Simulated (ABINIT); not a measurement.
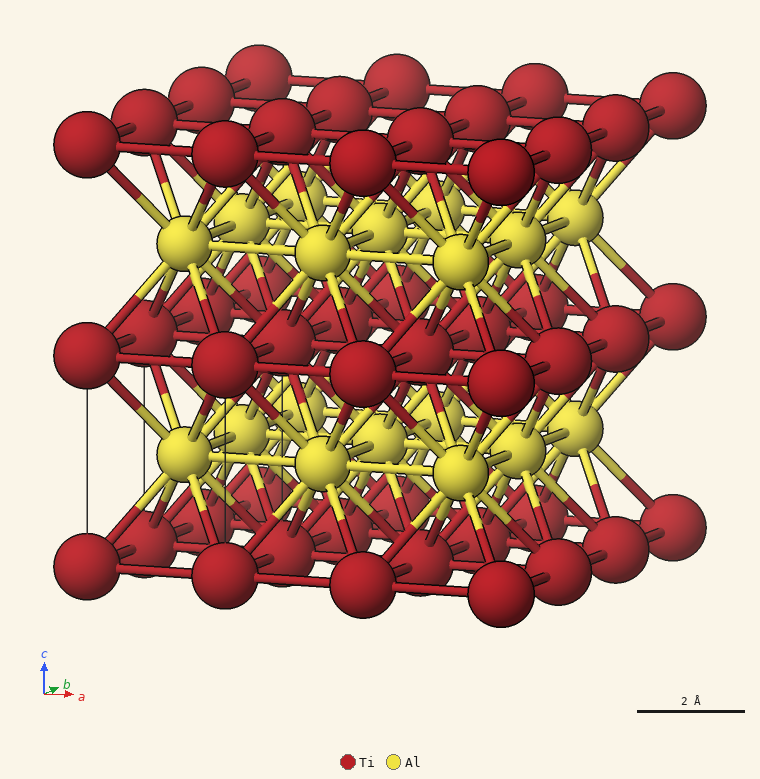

*The structure as given in the input (ball-and-stick view of the cell of the calculation, repeated 3 × 3 × 2, seen slightly off an axis). An atom can appear more than once, as a periodic image.*

Near neighbours in the periodic cell (some may lie outside the picture): Ti has 8 Al at 2.82 Å and 4 Ti at 2.80 Å; Al has 4 Al at 2.80 Å and 8 Ti at 2.82 Å.

## Single-point calculation, with input and output: TiAl

TiAl (2 atoms in the cell), computed with Kohn-Sham DFT of a periodic cell, PBEsol, PseudoDojo NC SR PBEsol v0.4.1 standard, no spin polarisation (ABINIT 10.8.3).

The structure derives from an entry of the Crystallography Open Database.

**What the program printed**
```
.Version 10.8.3 of ABINIT
 Symmetries : space group P4/m m m (#123); Bravais tP (primitive tetrag.)
================================================================================
 Values of the parameters that define the memory need of the present run
     intxc =       0    ionmov =       0      iscf =       7    lmnmax =       6
     lnmax =       6     mgfft =      48  mpssoang =       3    mqgrid =    3001
     natom =       2  nloc_mem =       1    nspden =       1   nspinor =       1
    nsppol =       1      nsym =      16    n1xccc =    2501    ntypat =       2
    occopt =       3   xclevel =       2
       mpw =        2784          nfft =       49152          nkpt =          30
================================================================================
================================================================================

--------------------------------------------------------------------------------
------------- Echo of variables that govern the present computation ------------
--------------------------------------------------------------------------------
 -outvars: echo values of preprocessed input variables --------
            acell      1.8897261259E+00  1.8897261259E+00  1.8897261259E+00 Bohr
              amu      4.78800000E+01  2.69815390E+01
          chkprim           0
      chksymtnons           0
             ecut      4.20000000E+01 Hartree
              ixc     -116133
         kptrlatt        7    0    0      0    7    0      0    0    5
          kptrlen      3.70974929E+01
            natom           2
            nband          12
            ngfft          32      32      48
             nkpt          30
            nstep         100
             nsym          16
           ntypat           2
           occopt           3
           prtden           0
        prtebands           0
           prteig           0
            prtwf           0
            rprim      2.8044496900E+00  0.0000000000E+00  0.0000000000E+00
                       0.0000000000E+00  2.8044496900E+00  0.0000000000E+00
                       0.0000000000E+00  0.0000000000E+00  4.0113758700E+00
          spgroup         123
           tolsym      1.00000000E-06
           tolvrs      1.00000000E-10
           tsmear      1.83746611E-03 Hartree
            typat      1  2
           xangst      0.0000000000E+00  0.0000000000E+00  0.0000000000E+00
                       1.4022248450E+00  1.4022248450E+00  2.0056879350E+00
            xcart      0.0000000000E+00  0.0000000000E+00  0.0000000000E+00
                       2.6498209240E+00  2.6498209240E+00  3.7902008912E+00
             xred      0.0000000000E+00  0.0000000000E+00  0.0000000000E+00
                       5.0000000000E-01  5.0000000000E-01  5.0000000000E-01
            znucl       22.00000   13.00000

================================================================================

 chkinp: Checking input parameters for consistency.

================================================================================
== DATASET  1 ==================================================================

--- !DatasetInfo
iteration_state: {dtset: 1, }
dimensions: {natom: 2, nkpt: 30, mband: 12, nsppol: 1, nspinor: 1, nspden: 1, mpw: 2784, }
cutoff_energies: {ecut:  42.0, pawecutdg:  -1.0, }
electrons: {nelect:   1.50000000E+01, charge:   0.00000000E+00, occopt:   3.00000000E+00, tsmear:   1.83746611E-03, }
meta: {optdriver: 0, ionmov: 0, optcell: 0, iscf: 7, paral_kgb: 0, }
...

 Real(R)+Recip(G) space primitive vectors, cartesian coordinates (Bohr,Bohr^-1):
 R(1)=  5.2996418  0.0000000  0.0000000  G(1)=  0.1886920  0.0000000  0.0000000
 R(2)=  0.0000000  5.2996418  0.0000000  G(2)=  0.0000000  0.1886920  0.0000000
 R(3)=  0.0000000  0.0000000  7.5804018  G(3)=  0.0000000  0.0000000  0.1319191
 Unit cell volume ucvol=  2.1290471E+02 bohr^3
 Angles (23,13,12)=  9.00000000E+01  9.00000000E+01  9.00000000E+01 degrees

 getcut: wavevector=  0.0000  0.0000  0.0000  ngfft=  32  32  48
         ecut(hartree)=     42.000   => boxcut(ratio)=   2.06973

--- Pseudopotential description ------------------------------------------------
- pspini: atom type   1  psp file is ./Ti.upf
12 -116133 2 -1 1586                          pspcod,pspxc,lmax,lloc,mmax
     nproj     2     2     2

- pspini: atom type   2  psp file is ./Al.upf
12 -116133 2 -1 1876                          pspcod,pspxc,lmax,lloc,mmax
     nproj     2     2     2

   2.31814420E+02                                ecore*ucvol(ha*bohr**3)
--------------------------------------------------------------------------------

================================================================================

--- !BeginCycle
iteration_state: {dtset: 1, }
solver: {iscf: 7, nstep: 100, nline: 4, wfoptalg: 0, }
tolerances: {tolvrs: 1.00E-10, }
...

     iter   Etot(hartree)      deltaE(h)  residm     vres2
 ETOT  1  -61.566501760546    -6.157E+01 1.683E-01 7.555E+01
 ETOT  2  -61.553508336562     1.299E-02 1.194E-01 6.143E+02
 ETOT  3  -61.647310673519    -9.380E-02 9.610E-03 2.650E+01
 ETOT  4  -61.651358159650    -4.047E-03 8.527E-03 2.432E-02
 ETOT  5  -61.651372035839    -1.388E-05 7.446E-03 1.396E-02
 ETOT  6  -61.651374311545    -2.276E-06 6.870E-03 5.389E-04
 ETOT  7  -61.651374432732    -1.212E-07 4.015E-03 3.445E-05
 ETOT  8  -61.651374440163    -7.430E-09 2.774E-03 1.242E-07
 ETOT  9  -61.651374440376    -2.132E-10 1.255E-03 1.188E-09
 ETOT 10  -61.651374440395    -1.867E-11 8.086E-04 1.600E-10
 ETOT 11  -61.651374440396    -1.748E-12 3.372E-04 1.508E-11

 At SCF step   11       vres2   =  1.51E-11 < tolvrs=  1.00E-10 =>converged.

 Cartesian components of stress tensor (hartree/bohr^3)
  sigma(1 1)=  1.40205509E-07  sigma(3 2)=  0.00000000E+00
  sigma(2 2)=  1.40205509E-07  sigma(3 1)=  0.00000000E+00
  sigma(3 3)=  4.46942290E-07  sigma(2 1)=  0.00000000E+00

--- !ResultsGS
iteration_state: {dtset: 1, }
comment   : Summary of ground state results
lattice_vectors:
- [  5.2996418,   0.0000000,   0.0000000, ]
- [  0.0000000,   5.2996418,   0.0000000, ]
- [  0.0000000,   0.0000000,   7.5804018, ]
lattice_lengths: [   5.29964,    5.29964,    7.58040, ]
lattice_angles: [ 90.000,  90.000,  90.000, ] # degrees, (23, 13, 12)
lattice_volume:   2.1290471E+02
convergence: {deltae: -1.748E-12, res2:  1.508E-11, residm:  3.372E-04, diffor: null, }
etotal    :  -6.16513744E+01
entropy   :   0.00000000E+00
fermie    :   3.39800255E-01
cartesian_stress_tensor: # hartree/bohr^3
- [  1.40205509E-07,   0.00000000E+00,   0.00000000E+00, ]
- [  0.00000000E+00,   1.40205509E-07,   0.00000000E+00, ]
- [  0.00000000E+00,   0.00000000E+00,   4.46942290E-07, ]
pressure_GPa:  -7.1332E-03
xred      :
- [  0.0000E+00,   0.0000E+00,   0.0000E+00, Ti]
- [  5.0000E-01,   5.0000E-01,   5.0000E-01, Al]
cartesian_forces: # hartree/bohr
- [ -0.00000000E+00,  -0.00000000E+00,  -0.00000000E+00, ]
- [ -0.00000000E+00,  -0.00000000E+00,  -0.00000000E+00, ]
force_length_stats: {min:   0.00000000E+00, max:   0.00000000E+00, mean:   0.00000000E+00, }
...

 Integrated electronic density in atomic spheres:
 ------------------------------------------------
 Atom  Sphere_radius  Integrated_density
    1        2.00000          9.55025584
    2        2.00000          0.95396643
================================================================================

 ----iterations are completed or convergence reached----

 Mean square residual over all n,k,spin=   14.082E-07; max=  33.718E-05
 reduced coordinates (array xred) for    2 atoms
       0.000000000000      0.000000000000      0.000000000000
       0.500000000000      0.500000000000      0.500000000000
 rms dE/dt=  0.0000E+00; max dE/dt=  0.0000E+00; dE/dt below (all hartree)
    1       0.000000000000      0.000000000000      0.000000000000
    2       0.000000000000      0.000000000000      0.000000000000

 cartesian coordinates (angstrom) at end:
    1      0.00000000000000     0.00000000000000     0.00000000000000
    2      1.40222484500000     1.40222484500000     2.00568793500000

 cartesian forces (hartree/bohr) at end:
    1     -0.00000000000000    -0.00000000000000    -0.00000000000000
    2     -0.00000000000000    -0.00000000000000    -0.00000000000000
 frms,max,avg= 0.0000000E+00 0.0000000E+00   0.000E+00  0.000E+00  0.000E+00 h/b

 cartesian forces (eV/Angstrom) at end:
    1     -0.00000000000000    -0.00000000000000    -0.00000000000000
    2     -0.00000000000000    -0.00000000000000    -0.00000000000000
 frms,max,avg= 0.0000000E+00 0.0000000E+00   0.000E+00  0.000E+00  0.000E+00 e/A
 length scales=  1.889726125908  1.889726125908  1.889726125908 bohr
              =  1.000000000000  1.000000000000  1.000000000000 angstroms
 Fermi (or HOMO) energy (hartree) =   0.33980   Average Vxc (hartree)=  -0.40932
 Eigenvalues (hartree) for nkpt=  30  k points:
 kpt#   1, nband= 12, wtk=  0.00408, kpt=  0.0000  0.0000  0.0000 (reduced coord)
  -1.72995   -0.86632   -0.85009   -0.85009    0.00495    0.26991    0.30798    0.33212
   0.42186    0.42186    0.46389    0.57885
      occupation numbers for kpt#   1
   2.00000    2.00000    2.00000    2.00000    2.00000    2.00000    2.00000    1.96989
   0.00000    0.00000    0.00000    0.00000
 prteigrs : prtvol=0 or 1, do not print more k-points.

--- !EnergyTerms
iteration_state     : {dtset: 1, }
comment             : Components of total free energy in Hartree
kinetic             :  2.44495714716602E+01
hartree             :  1.65613740364803E+01
xc                  : -9.76991418167675E+00
Ewald energy        : -4.02906848861791E+01
psp_core            :  1.08881772235674E+00
local_psp           : -5.45412607783917E+01
non_local_psp       :  8.51489987004599E-01
internal            : -6.16506066287457E+01
'-kT*entropy'       : -7.67811650745879E-04
total_energy        : -6.16513744403964E+01
total_energy_eV     : -1.67761936249323E+03
band_energy         : -6.95390641294453E+00
...

 Cartesian components of stress tensor (hartree/bohr^3)
  sigma(1 1)=  1.40205509E-07  sigma(3 2)=  0.00000000E+00
  sigma(2 2)=  1.40205509E-07  sigma(3 1)=  0.00000000E+00
  sigma(3 3)=  4.46942290E-07  sigma(2 1)=  0.00000000E+00

-Cartesian components of stress tensor (GPa)         [Pressure= -7.1332E-03 GPa]
- sigma(1 1)=  4.12498849E-03  sigma(3 2)=  0.00000000E+00
- sigma(2 2)=  4.12498849E-03  sigma(3 1)=  0.00000000E+00
- sigma(3 3)=  1.31494962E-02  sigma(2 1)=  0.00000000E+00

== END DATASET(S) ==============================================================
================================================================================

 -outvars: echo values of variables after computation  --------
            acell      1.8897261259E+00  1.8897261259E+00  1.8897261259E+00 Bohr
           etotal     -6.1651374440E+01
            fcart     -0.0000000000E+00 -0.0000000000E+00 -0.0000000000E+00
                      -0.0000000000E+00 -0.0000000000E+00 -0.0000000000E+00
            rprim      2.8044496900E+00  0.0000000000E+00  0.0000000000E+00
                       0.0000000000E+00  2.8044496900E+00  0.0000000000E+00
                       0.0000000000E+00  0.0000000000E+00  4.0113758700E+00
           strten      1.4020550910E-07  1.4020550910E-07  4.4694229003E-07
                       0.0000000000E+00  0.0000000000E+00  0.0000000000E+00
           xangst      0.0000000000E+00  0.0000000000E+00  0.0000000000E+00
                       1.4022248450E+00  1.4022248450E+00  2.0056879350E+00
             xred      0.0000000000E+00  0.0000000000E+00  0.0000000000E+00
                       5.0000000000E-01  5.0000000000E-01  5.0000000000E-01
 Calculation completed.
```

This output came from the following input.

**Input**
```
# Pseudopotentials
pp_dirpath "./"
pseudos "Ti.upf, Al.upf"

# Structure
acell 3*1.0 Angstrom
rprim
     2.8044496900     0.0000000000     0.0000000000
     0.0000000000     2.8044496900     0.0000000000
     0.0000000000     0.0000000000     4.0113758700
ntypat 2
znucl 22 13
natom 2
typat 1 2
xcart
     0.0000000000     0.0000000000     0.0000000000
     1.4022248450     1.4022248450     2.0056879350 Angstrom
chkprim 0
chksymtnons 0
tolsym 1.0e-6

# Plane-wave basis
ecut 42.0

# k points
kptopt 1
ngkpt 7 7 5
nshiftk 1
shiftk 0.0 0.0 0.0

# Exchange and correlation
ixc -116133

# Bands and occupations
nband 12
occopt 3
tsmear 0.05 eV

# SCF cycle
nstep 100
tolvrs 1.0e-10

# Output
iomode 3
prtwf 0
prtden 0
prteig 0
prtebands 0
```

Launched with:
```bash
mpirun --bind-to none -np 4 abinit run.abi > log 2>&1
```

**Results in brief**

```json
{"quantity": "outcome", "value": "converged"}
{"quantity": "space group (tolerance 0.01 Å)", "value": "P4/mmm (123)"}
{"quantity": "electrons treated", "value": "15"}
{"quantity": "free energy", "value": "−1677.6194 eV"}
{"quantity": "Fermi energy", "value": "9.246 eV"}
{"quantity": "gap on the k-point mesh", "value": "none (metallic)"}
{"quantity": "pressure", "value": "−0.01 GPa"}
{"quantity": "largest force (length of the vector)", "value": "under 0.001 eV/Å"}
{"quantity": "hardware", "value": "4 threads of Arm Neoverse V1, 24 GiB of memory available, shared host"}
{"quantity": "wall time", "value": "10 s (CPU time 40 s)"}
{"quantity": "peak memory", "value": "0.28 GiB"}
```
